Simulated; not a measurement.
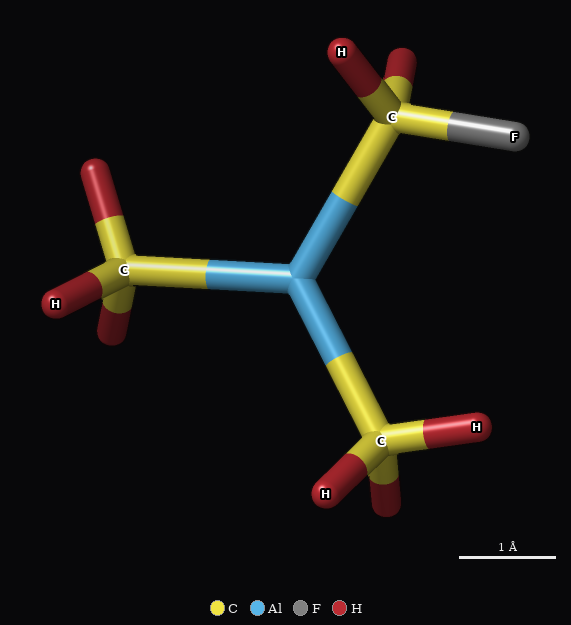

Fig. 1: The structure as given in the input (stick view, seen at a tilt). Sticks mark near contacts.

Run report: C3H8AlF (charge +1), single-point calculation

The run: single-point calculation of C3H8AlF, charge +1, multiplicity 2. Method and program: UKS PBE/aug-pcseg-2.

Some settings of this run were made unusual or wrong on purpose. The geometry comes from this level: PBE0-D4/def2-TZVP.

The input
```yaml
crystal:
  periodic: [false, false, false]
  atoms:
    - {symbol: C, position_ang: [-1.806333, -0.350410, -0.690054]}
    - {symbol: Al, position_ang: [-0.013972, -0.041048, 0.011390]}
    - {symbol: C, position_ang: [1.019674, -1.440073, 0.905630]}
    - {symbol: C, position_ang: [0.828202, 1.749762, -0.179821]}
    - {symbol: F, position_ang: [-0.007899, 2.654695, -0.850622]}
    - {symbol: H, position_ang: [-2.494411, -0.657741, 0.104914]}
    - {symbol: H, position_ang: [-2.219636, 0.541055, -1.166976]}
    - {symbol: H, position_ang: [-1.808795, -1.160327, -1.427489]}
    - {symbol: H, position_ang: [1.963755, -1.082452, 1.324591]}
    - {symbol: H, position_ang: [0.446321, -1.898231, 1.718493]}
    - {symbol: H, position_ang: [1.257726, -2.250167, 0.206863]}
    - {symbol: H, position_ang: [1.775660, 1.705294, -0.734706]}
    - {symbol: H, position_ang: [1.080206, 2.195144, 0.792685]}
basis:
  gaussian: {orbitals: aug-pcseg-2, final_grid: {core_spheres: 1, valence_spheres: 1, degree: 5}}
total_charge: 1
magnetization: {spin_polarized: true, initial_magnetization: 1}
hamiltonian: {xc: {name: PBE}}
```

Machine: 4 threads of Arm Neoverse V2, 23 GiB of memory available, shared host.

Command:
```bash
dft run in.yaml --threads 4 --pin off --events-out ev --progress --plain --max-ram 10444MiB
```

Log
```
Functional definition: PBE
  name "PBE"
  cite "Perdew, Burke & Ernzerhof, Phys. Rev. Lett. 77, 3865 (1996) doi:10.1103/PhysRevLett.77.3865"
  parent pbe
  parameter kappa = 0.804
  parameter beta = 0.06672455060314922
  exchange = pbe_x(kappa = kappa, mu = beta*pi^2/3)
  correlation = pbe_c(beta = beta)
1611 factors; their error is unknown
mean field evaluation 1: about -12508.1498 eV, gradient 8.2e1 eV
mean field evaluation 2: about -12465.7748 eV, gradient 1.0e2 eV
mean field evaluation 4: about -12534.2093 eV, gradient 2.8e1 eV
mean field evaluation 8: about -12537.7975 eV, gradient 7.4e0 eV
mean field evaluation 16: about -12508.3506 eV, gradient 2.6e0 eV
mean field evaluation 32: about -12508.2849 eV, gradient 4.2e-1 eV
a density is far from that of the atoms, so the factors are made again for it
2707 factors; integrals over basis functions are off by at most 8.1e-4 eV
mean field -12508.40102217 eV, -459.6752590661 hartree, gradient 6.9e-6 eV, S^2 0.754903; 0 other end points of the search recorded, 0 dependent functions left out
reference -12508.40108623 eV, -459.6752614203 hartree; 24, 23 occupied and 394, 395 virtual orbitals, 2707 factors
Total energy: -12508.40108623 eV, -459.6752614203 hartree
```

What the run reported

```tsv
quantity	value
outcome	converged
total energy	−12508.4011 eV
⟨S²⟩	0.755
SCF solution under orbital rotations	stable
wall time	29 s (CPU time 1.7 min)
peak memory	2.7 GiB
```

The input was spoiled on purpose: grid. The program still converged, but the numbers can't be taken as results for the intended system.
